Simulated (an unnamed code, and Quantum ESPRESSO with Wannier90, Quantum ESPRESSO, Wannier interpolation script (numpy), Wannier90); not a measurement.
**Do two codes agree on the Hall response of TaP?**

Aim: run one cell of TaP through two programs and see how far the Hall conductivities agree.

Main program and level: unnamed code, and Quantum ESPRESSO with Wannier90; PBE, plane waves, spinors with spin–orbit coupling; Wannier interpolation.

## 1. The starting structure

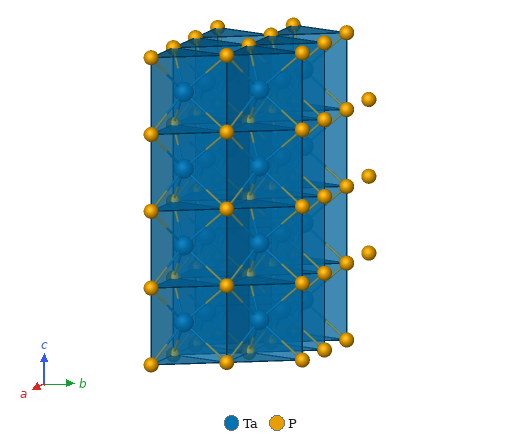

Start, viewed slightly off an axis; tantalum blue, phosphorus orange. 3×2×3 cells are drawn. Bonds to atoms that aren't drawn are left out. Some periodic images of atoms are drawn too.

The cell is taken from the Materials Project. The cell comes from a database of computed structures and need not be a phase that has been made.

## 2. Self-consistent run, the unnamed code

Without spin–orbit coupling the spin Hall conductivity of a non-magnetic crystal vanishes, so the run uses two-component states. It also sets the energy scale for the windows of the Wannier step. A path through the zone is solved too, as a test for the model.

input.yaml

```yaml
crystal:
  lattice:
    - [3.3203021954, 0.0, 0.0]
    - [-1.6601510977, 2.8754660495, 0.0]
    - [0.0, 0.0, 3.31201095]
  atoms:
    - { symbol: Ta, position: [0.66666667, 0.33333333, 0.0] }
    - { symbol: P, position: [0.0, 0.0, 0.5] }
kpoints:
  mp_grid: { grid: [7, 7, 6] }
  band_path:
    path:
      - [0.0, 0.0, 0.0]
      - [0.5, 0.0, 0.0]
      - [0.3333333333, 0.3333333333, 0.0]
      - [0.0, 0.0, 0.0]
      - [0.0, 0.0, 0.5]
      - [0.5, 0.0, 0.5]
    npoints: 15
scf:
  occupations: { method: fermi_dirac, width: 0.05 }
  n_extra_bands: 18
  max_iter: 120
hamiltonian:
  xc: pbe
  pseudopotentials: { kind: nc_fr }
magnetization:
  noncollinear: true
  spin_orbit: true
basis:
  ecutwfc: 630.0
output:
  write_bands: true
  eigenvalues: true
checkpoint:
  write: ck
```

Started as:

```sh
$ dft run input.yaml --threads 2 --pin off --max-ram 6144MiB --backend cpu --events-out ev --progress --plain --runs-dir out
```

Numbers of over 12 decimals in the logs are rounded to 6 here.

Output:

```text
Warning: basis.ecutwfc = 630 eV is below the records' recommended 789.130201 eV, and the density's cutoff is lower with it unless basis.ecutrho_ratio is high enough to keep the records' density cutoff: compare with a run at a higher cutoff
scf.n_extra_bands = 18 over 18 filled bands (N_el = 18.0): the run solves 36 bands
Engine: dft, aarch64-unknown-linux-gnu
Pseudopotentials: kind: nc_fr
[...]
k-point 0: bands = [... 14 lower, 13.4473, 13.4473, 15.0159, 15.0159, 17.7489, 17.7489, 18.0293, 18.0293, ... 14 higher]
  k-point 1: bands = [... 14 lower, 13.6511, 13.6511, 15.5521, 15.5521, 16.5993, 16.6476, 16.6476, 16.9130, ... 14 higher]
  k-point 2: bands = [... 14 lower, 14.0017, 14.0954, 15.2953, 15.6149, 15.6149, 15.6972, 17.2951, 17.2951, ... 14 higher]
  k-point 31: bands = [... 14 lower, 12.7672, 12.8369, 15.0221, 15.0541, 19.0866, 19.0876, 19.5768, 19.6685, ... 14 higher]
[key lines of the parts left out:]
SCF converged after 7 iterations
Magnetization: |M| = 0.0000 μB,  M = (+0.0000, +0.0000, +0.0000) μB
Free energy (F): -1965.416408 eV
Fermi energy:    15.729829 eV
```

Elapsed: 16 s, on 2 threads of Arm Neoverse V1, shared host; peak memory 0.37 GiB; 32 s of CPU time.

Read from the output:

- Fermi energy: 15.73 eV

The run, held to time reversal, converged; its Fermi energy lies at 15.73 eV on this program's zero.

The cutoff lies under the one recommended for these potentials, to save time; total energies need not be converged at it.

## 3. The Wannier set

Hall sums need up to millions of k-points, far too many to solve directly. Wannier functions carry the Hamiltonian from a coarse mesh to any point. States in the frozen window are kept exactly on the mesh, and the wide outer window gives the s and p orbitals states to project on.

Trial orbitals: Ta 6s, Ta 6p, Ta 5d, P 3s and P 3p (26 spinor functions). The windows are counted from the Fermi energy of the run before: outer to 39.5 eV above it, frozen to 3.0 eV.

input.yaml, the sections that differ from step 2:

```yaml
kpoints:
  mp_grid: { grid: [7, 7, 6] }
checkpoint:
  read: ck
  post_process_only: true
output:
  wannier:
    kmesh: [5, 5, 4]
    projections:
      - { species: Ta, l: s, shell: 6 }
      - { species: Ta, l: p, shell: 6 }
      - { species: Ta, l: d, shell: 5 }
      - { species: P, l: s, shell: 3 }
      - { species: P, l: p, shell: 3 }
    seedname: w
    disentanglement: { window: [2.05, 55.22], frozen_window: [2.05, 18.73] }
# crystal, scf, hamiltonian, magnetization, basis: as in step 2
```

Output:

```text
[...]
Ta: the file doesn't list 6p, so it is added from the neutral free atom
[...]
Crystal: 2 atoms, lattice volume = 31.621 Å³
Basis set: ecut = 630 eV, 1141 PW (Γ)
Bands: 36, of which v1, the nominal top of the filled ones, is band 18 counted from 1 (17 counted from 0)
Symmetry: 12 space group operations + 12 with time reversal
[...]
k-points: 32 of 294 (time reversal used)
[...]
--- Band table (eV; the first three rows and the last of 32) ---
  k-point 0: bands = [... 14 lower, 13.4473, 13.4473, 15.0159, 15.0159, 17.7489, 17.7489, 18.0293, 18.0293, ... 14 higher]
  k-point 1: bands = [... 14 lower, 13.6511, 13.6511, 15.5521, 15.5521, 16.5993, 16.6476, 16.6476, 16.9130, ... 14 higher]
  k-point 2: bands = [... 14 lower, 14.0017, 14.0954, 15.2953, 15.6149, 15.6149, 15.6972, 17.2951, 17.2951, ... 14 higher]
  k-point 31: bands = [... 14 lower, 12.7672, 12.8369, 15.0221, 15.0541, 19.0866, 19.0876, 19.5768, 19.6685, ... 14 higher]
[key lines of the parts left out:]
Magnetization: |M| = 0.0000 μB,  M = (+0.0000, +0.0000, +0.0000) μB
Free energy (F): -1965.416408 eV
Fermi energy:    15.729829 eV
```

The job ended after 41 s (2 threads; peak memory 0.68 GiB; 78 s of CPU time).

The run warns that some states missed the solver's threshold; the test on the path below shows whether that reached the model.

The run wrote the overlaps, projections and energies for the next step.

## 4. Sums over the zone

Now the model is summed over the zone. Several meshes show the convergence; the finer ones use the symmetry of the state to skip equivalent points.

A script picks the subspace from the projections, lowers the spread by a short descent, and takes spin and orbital operators from the orthonormalised projections. Pairs of states closer than 0.02 eV are damped in the spin and orbital sums (the key broadening serves the optics alone). Meshes are rounded to multiples of the Wannier mesh, and the results are averaged over the point group, which imposes its zeros and equalities. The tops of the windows are set anew from the energies on the Wannier mesh. 

berry.in

```
seed = w
model = projections
fermi_energy = 15.72983
temperature = 100
threads = 2
electrons = 10
meshes = 30 30 24  60 60 48  90 90 72
reduce_mesh = true
outer_window = 2.05 54.78
frozen_window = 2.05 18.73
subspace_iterations = 15
spread_steps = 150
start = atomic
broadening = 0.05
plane = -0.0 -0.5 -0.5  0 1 0  0 0 1
plane_points = 61
node_window = 0.2
node_mesh = 14
bands_file = bands.tsv
path = 0 0 0  0.5 0 0  0.33333333 0.33333333 0  0 0 0  0 0 0.5  0.5 0 0.5
check_window = 1.5
```

Started as:

```sh
$ python berry.py berry.in
```

Output:

```text
Wannier interpolation of Berry-phase quantities

 bands 74, functions 26, k-points 100 (5 5 4), neighbours 8
 states in the outer window: 58 to 64; frozen: 10 to 14
 subspace: Omega_I = 24.2428 A^2 after 15 iterations; least singular value of the projections 9.45e-02; spread descent 74 steps; share on the trial orbitals 0.9790
 total spread 35.4915 A^2
   n      centre (A)                     spread (A^2)
   1    1.6598    1.8254    0.0000     1.3382
   2    1.6603    1.8254    0.0000     1.3382
   3    1.6602    1.3316    0.0001     1.7197
   4    1.6602    1.3316    0.0000     1.7197
   5    1.6610    1.4164    0.0000     1.8523
   6    1.6598    1.4164    0.0000     1.8523
[...]
sums are averaged over 24 operations of the point group (12 with time reversal)
 Fermi level of the model for 10 electrons at 100 K: 15.6359 eV (-94 meV from the typed one)

 bands on the path within 1.5 eV of the Fermi level: miss against the run's own, r.m.s. 14.3 meV, largest 61 meV (508 levels)
 model ready after 14 s

 anomalous Hall conductivity at the Fermi level (S/cm)
   mesh            T = 0: yz          zx          xy    |  T: yz          zx          xy       seconds   points summed
   30   30   24          0.0         0.0         0.0  |         0.0         0.0         0.0      13.5     21600
   60   60   48          0.0         0.0         0.0  |         0.0         0.0         0.0       8.4     13300
   90   90   72          0.0         0.0         0.0  |         0.0         0.0         0.0      22.7     37000
 mesh 30 30 24: spin Hall z:xy x:yz y:zx    -152.3    -278.1    -277.1; orbital    2528.1    1822.5    2088.3; Nernst   0.000   0.000   0.000
 mesh 60 60 48: spin Hall z:xy x:yz y:zx    -172.1    -286.5    -333.5; orbital    2526.7    1819.5    2091.7; Nernst   0.000   0.000   0.000
 mesh 90 90 72: spin Hall z:xy x:yz y:zx    -187.5    -276.7    -313.0; orbital    2524.0    1813.8    2082.9; Nernst   0.000   0.000   0.000
 largest part removed by the averaging on the shifted mesh 30 30 24 (noise of model and mesh): ahc 3, shc 17, ohc 43

 at the Fermi level, T = 100 K: states below 9.999, density of states 0.335 /eV a cell
[...]
plasma energies xx yy zz (eV):    1.531    1.531    2.217
[...]
spin Hall conductivity ((hbar/e) S/cm); rows current, columns field
   x         0.0        0.0        0.0
             0.0        0.0     -276.7
             0.0      313.0        0.0
   y         0.0        0.0      276.7
             0.0        0.0        0.0
          -313.0        0.0        0.0
   z         0.0     -187.5        0.0
           187.5        0.0        0.0
             0.0        0.0        0.0
 orbital (atom-centred) Hall conductivity ((hbar/e) S/cm); rows current, columns field
   x         0.0        0.0        0.0
             0.0        0.0     1813.8
             0.0    -2082.9        0.0
   y         0.0        0.0    -1813.8
             0.0        0.0        0.0
          2082.9        0.0        0.0
   z         0.0     2524.0        0.0
         -2524.0        0.0        0.0
             0.0        0.0        0.0
[...]
curvature map on 61 x 61 points: largest |Omega| x y z (A^2)       25.8        0.1        0.1

 touching points of neighbouring bands within 0.2 eV: 1 found (0 s; the search isn't exhaustive)
    k (fractional)              lower band  E-EF (eV)  Chern number
   0.0000   0.0249  -0.5000       11      -0.021 line or unresolved

 done after 62 s
```

Wall time 62 s (2 threads); peak memory 0.38 GiB; 1.9 min of CPU time.

Counting electrons on the dense mesh moves the Fermi energy by -94 meV from the typed one; the mesh and smearing of the self-consistent run and the miss of the model all enter. All sums of the script use the moved value.

The model follows the run's bands within 1.5 eV of the Fermi energy to 14 meV r.m.s. and 61 meV at worst, inside the 50 and 400 meV that were set as limits.

On the meshes from coarse to fine the spin Hall component z:xy at 100 K reads -152, -172 and -188 (hbar/e) S/cm. The last step changes it by about 8 %, in the same direction as the step before and not much less, so it is still drifting.

T = 100 K, mesh [90, 90, 72]. Table of spin Hall conductivity by shift of the Fermi energy, zero at the neutral filling; values in (hbar/e) S/cm:

```
shift of the Fermi energy (eV)   z:xy  x:yz   y:zx
                         -1.50   -253  -471  -1176
                         -1.25   -102  -425   -225
                         -1.00   -120  -597   -129
                         -0.75  -74.1  -581   -192
                         -0.50  -93.8  -410   -261
                         -0.25   -466  -260   -357
                          0.00   -187  -277   -313
                          0.25     69  -371   -343
                          0.50   11.6  29.2   -237
                          0.75   26.2   153    4.6
                          1.00   97.8   275    130
                          1.25    172   424    178
                          1.50    237   429    120
```

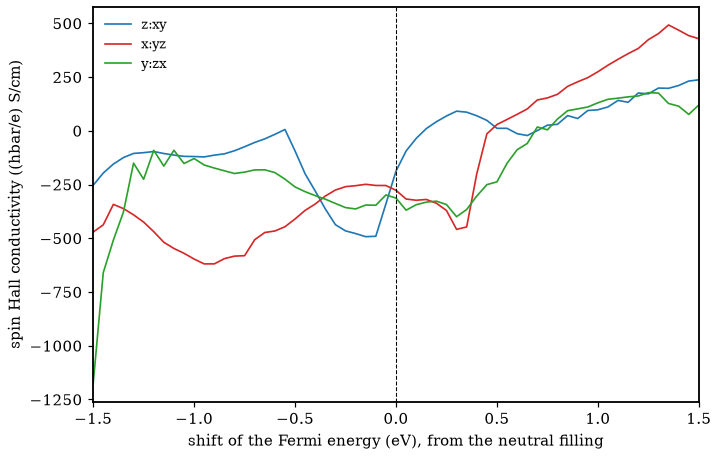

Spin Hall conductivity, plotted against shift of the Fermi energy.

## 5. SCF on spinors, Quantum ESPRESSO

The second program starts from the same cell.

scf.in

```
&control
  calculation = 'scf', prefix = 'w', outdir = './tmp', pseudo_dir = './pseudo'
/
&system
  ibrav = 0, nat = 2, ntyp = 2
  ecutwfc = 49
  occupations = 'smearing', smearing = 'mp', degauss = 0.009996
  nbnd = 37
  noncolin = .true., lspinorb = .true.
/
&electrons
  conv_thr = 1e-09, mixing_beta = 0.2, mixing_mode = 'plain', electron_maxstep = 100
/
CELL_PARAMETERS angstrom
 3.32030220 0.00000000 0.00000000
 -1.66015110 2.87546605 0.00000000
 0.00000000 0.00000000 3.31201095
ATOMIC_SPECIES
 Ta 1.0 Ta.upf
 P 1.0 P.upf
ATOMIC_POSITIONS crystal
 Ta 0.66666667 0.33333333 0.00000000
 P 0.00000000 0.00000000 0.50000000
K_POINTS automatic
 7 7 6 0 0 0
```

Started as:

```sh
$ OMP_NUM_THREADS=1 mpirun -n 2 pw.x -nk 2 -in scf.in > scf.out
```

Output:

```text
[excerpt: banner, timings and solver notes left out]
Program PWSCF v.7.5 starts
     bravais-lattice index     =            0
     lattice parameter (alat)  =       6.2745  a.u.
     unit-cell volume          =     213.3901 (a.u.)^3
     number of atoms/cell      =            2
     number of atomic types    =            2
     number of electrons       =        18.00
     number of Kohn-Sham states=           37
[...]
Called by electrons:
     Called by c_bands:
     Called by *egterg:
     Called by h_psi:
     General routines
     Parallel routines
=------------------------------------------------------------------------------=
   JOB DONE.
=------------------------------------------------------------------------------=
=------------------------------------------------------------------------------=
   JOB DONE.
=------------------------------------------------------------------------------=
[key lines of the parts left out:]
!    total energy              =    -144.45587534 Ry
the Fermi energy is    15.7513 ev
convergence has been achieved in  11 iterations
```

Numbers from this step:

```
Fermi energy : 15.75 eV
```

The run, held to time reversal, converged; its Fermi energy lies at 15.75 eV on this program's zero.

## 6. States on the Wannier mesh

This interface needs every point of a uniform mesh, without symmetry, and many empty states for the outer window.

nscf.in

```
&control
  calculation = 'nscf', prefix = 'w', outdir = './tmp', pseudo_dir = './pseudo', verbosity = 'low'
/
&system
  ibrav = 0, nat = 2, ntyp = 2
  ecutwfc = 49
  occupations = 'smearing', smearing = 'mp', degauss = 0.009996
  nbnd = 62
  noncolin = .true., lspinorb = .true.
  nosym = .true., noinv = .true.
/
&electrons
  conv_thr = 1e-09, mixing_beta = 0.2, mixing_mode = 'plain', electron_maxstep = 100, diago_full_acc = .true.
/
CELL_PARAMETERS angstrom
 3.32030220 0.00000000 0.00000000
 -1.66015110 2.87546605 0.00000000
 0.00000000 0.00000000 3.31201095
ATOMIC_SPECIES
 Ta 1.0 Ta.upf
 P 1.0 P.upf
ATOMIC_POSITIONS crystal
 Ta 0.66666667 0.33333333 0.00000000
 P 0.00000000 0.00000000 0.50000000
K_POINTS crystal
100
 0.0000000000 0.0000000000 0.0000000000 0.01000000
 0.0000000000 0.0000000000 0.2500000000 0.01000000
 0.0000000000 0.0000000000 0.5000000000 0.01000000
 ... (the rest of the uniform mesh)
```

Started as:

```sh
$ OMP_NUM_THREADS=1 mpirun -n 2 pw.x -nk 2 -in nscf.in > nscf.out
```

Output:

```text
[excerpt: banner, timings and solver notes left out]
[banner, memory and clock lines left out]
     bravais-lattice index     =            0
     lattice parameter (alat)  =       6.2745  a.u.
     unit-cell volume          =     213.3901 (a.u.)^3
     number of atoms/cell      =            2
     number of atomic types    =            2
     number of electrons       =        18.00
     number of Kohn-Sham states=           62
     kinetic-energy cutoff     =      49.0000  Ry
     charge density cutoff     =     196.0000  Ry
[...]
Dense  grid:     9855 G-vectors     FFT dimensions: (  27,  27,  27)
     The potential is recalculated from file :
     ./tmp/w.save/charge-density
     Starting wfcs are   28 randomized atomic wfcs +   34 random wfcs
     Band Structure Calculation
     End of band structure calculation
     Number of k-points >= 100: set verbosity='high' to print the bands.
     the Fermi energy is    15.8879 ev
     (compare with:    15.7513 eV, computed in scf)
     XML data file, pseudopotentials, collected wavefunctions
```

## 7. The interface to Wannier90

Overlaps between neighbouring points give spreads and the position operator; the spin matrices serve the spin current.

pw2wan.in

```
&inputpp
  outdir = './tmp', prefix = 'w', seedname = 'w'
  write_mmn = .true., write_amn = .true., write_spn = .true., spn_formatted = .true.
/
```

Started as:

```sh
$ OMP_NUM_THREADS=1 mpirun -n 2 pw2wannier90.x -in pw2wan.in > pw2wannier90.out
```

Output:

```text
[excerpt: banner, timings and solver notes left out]
[banner, memory and clock lines left out]
     Reading nscf_save data
     ./tmp/w.save/
     IMPORTANT: XC functional enforced from input :
     Exchange-correlation= PBE
                           (   1   4   3   4   0   0   0)
     Any further DFT definition will be discarded
     Please, verify this is what you really want
     Reading collected, re-writing distributed wavefunctions
      Spin CASE ( non-collinear )
  Wannier mode is: standalone
  -----------------
  *** Reading nnkp
  -----------------
[...]
0.500005    0.288672    0.000000  1  1  1    1.000000
[... cut ...]
  *** Compute  A projections
  Number of local k points =      100
  AMN calculated
  ---------------
  *** Compute  M
  ---------------
  Number of local k points =      100
  MMN calculated
  ------------------
  *** Compute  Spin
  ------------------
  Number of local k points =      100
  SPIN calculated
  *** Orbital terms are not computed
  *** SHC terms are not computed
  ----------------
  *** Write bands
  ----------------
  *** Plot info is not printed
  *** Parity info is not printed
  ------------
  *** Stop pp
  ------------
     Internal routines:
     Internal routines:
```

## 8. Wannier90

The subspace is chosen for smoothness across the zone with the frozen states kept; with no localisation steps the functions are the projections of the trial orbitals on that subspace.

w.win

```
num_wann = 26
num_bands = 54
exclude_bands = 1-8
dis_win_max = 47.9
dis_froz_max = 18.75
dis_num_iter = 40
dis_conv_tol = 1e-7
dis_mix_ratio = 0.8
num_iter = 0
conv_tol = 1e-6
conv_window = 4
num_print_cycles = 50
guiding_centres = true
spinors = true
spn_formatted = true
write_u_matrices = true
begin projections
f=0.666667,0.333333,0.000000:s;p;d
f=0.000000,0.000000,0.500000:s;p
end projections
begin unit_cell_cart
ang
 3.32030220 0.00000000 0.00000000
 -1.66015110 2.87546605 0.00000000
 0.00000000 0.00000000 3.31201095
end unit_cell_cart
begin atoms_frac
Ta 0.66666667 0.33333333 0.00000000
P 0.00000000 0.00000000 0.50000000
end atoms_frac
mp_grid = 5 5 4
begin kpoints
 0.0000000000 0.0000000000 0.0000000000
 0.0000000000 0.0000000000 0.2500000000
 0.0000000000 0.0000000000 0.5000000000
 ... (the rest of the uniform mesh)
end kpoints
```

Started as:

```sh
$ OMP_NUM_THREADS=1 mpirun -n 2 wannier90.x w > wannier90.out
```

Output:

```text
[excerpt: banners, tables of k-points and intermediate centres left out]
                                    SYSTEM
                                    ------
                              Lattice Vectors (Ang)
                    a_1     3.320302   0.000000   0.000000
                    a_2    -1.660151   2.875466   0.000000
                    a_3     0.000000   0.000000   3.312011
                   Unit Cell Volume:      31.62115  (Ang^3)
                        Reciprocal-Space Vectors (Ang^-1)
                    b_1     1.892353   1.092551  -0.000000
[...]
 All done: wannier90 exiting
```

Wannier90's subspace iteration was stopped at its cap, which is common practice; the check of the interpolation is the first test of the model.

Numbers from this step:

```yaml
gauge_invariant_spread: 25.71 Å²
diagonal_spread: 0.04732 Å²
off_diagonal_spread: 19.58 Å²
total_spread: 45.33 Å²
```

Interpolated by postw90 (geninterp) along a path through the zone, the model misses the run's bands near the Fermi energy by 19 meV r.m.s. (84 meV at most).

[end of part 1 of 2]

[Logs and program files are shortened in this print: banners, set-up blocks, solver, clock and traceback lines can be left out without a mark of their own.]

[Logs are printed without paths, hosts, clocks, repeated set-up lines and the standing remarks that a program may print on its own settings, such as how far it seeks lower states.]

[Hosts, paths, dates, database ids (printed as entryN), source tags and the programs' standing remarks are cut or masked in the printed files.]

[Where a cell is said to come from a database of computed structures, the database is the Materials Project.]

[Lattice constants of own cells that a recipe calls measured were typed without a cited source.]
